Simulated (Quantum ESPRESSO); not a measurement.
# X-ray absorption near the K edge of Ti with and without a core hole

Ti, cubic, space group Fm3̄m (No. 225), with a = 4.060 Å. Nearest to the absorbing atom are 12 Ti at 2.87 Å. Quantum ESPRESSO's XSpectra gave the spectrum, with PBEsol and dipole transitions into the empty bands. Each line is drawn as a Lorentzian of 0.47 eV half width that widens to 1.75 eV at 25 eV.

Both curves are for the same site and scaled to the same mean over the first 20 eV, so a change of the whole doesn't show. Each counts energy from its own Fermi level.

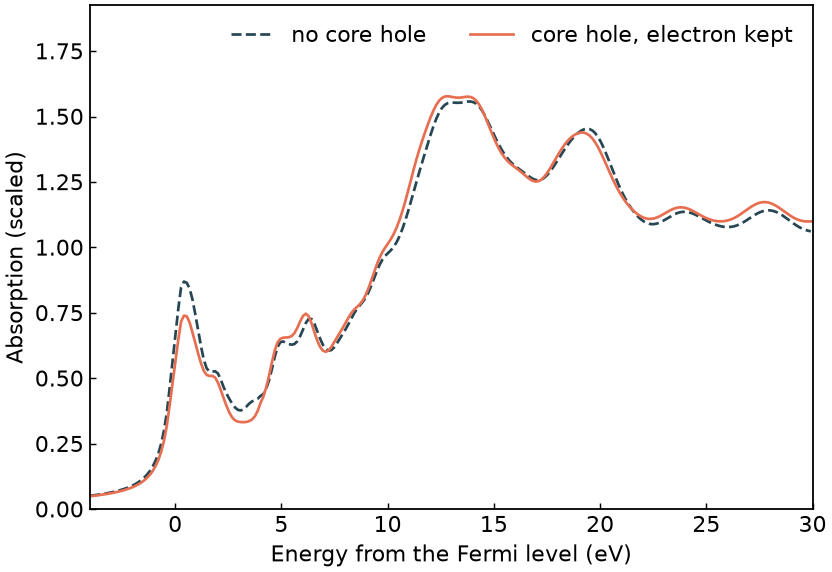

Point by point the curves differ by up to 8 % of the greatest height. In a metal the hole can pull levels below the Fermi level, where they fill and no longer absorb. Quadrupole transitions into the 3d states, which add to the pre-edge, are left out. Only 5.7 Å part a hole from its images, so a larger cell could change the shape somewhat. Ti normally takes another structure (P6₃/mmc).

The underlying crystal structure is not the ambient form of Ti, or its cell was measured under non-ambient conditions.

Values given without a source come from calculations.

What the underlying runs cost (PBEsol, Ti, cutoff 40 Ry), all on 4 MPI ranks of Intel Xeon 6975P-C (Granite Rapids), shared host:

| program | run | atoms | k-mesh | core hole | wall time |
| --- | --- | --- | --- | --- | --- |
| Quantum ESPRESSO's pw.x | SCF | 1 | 11×11×11 | – | 3.1 s |
| Quantum ESPRESSO's xspectra.x | absorption spectrum | 1 | 10×10×10 | – | 8.3 s |
| Quantum ESPRESSO's pw.x | SCF | 8 | 6×6×6 | XCH | 65 s |
| Quantum ESPRESSO's xspectra.x | absorption spectrum | 8 | 5×5×5 | XCH | 41 s |

Each time is that of one step. Some steps read the files of earlier runs, which need not all be listed here.

[This study's Quantum ESPRESSO runs used version 7.5.]
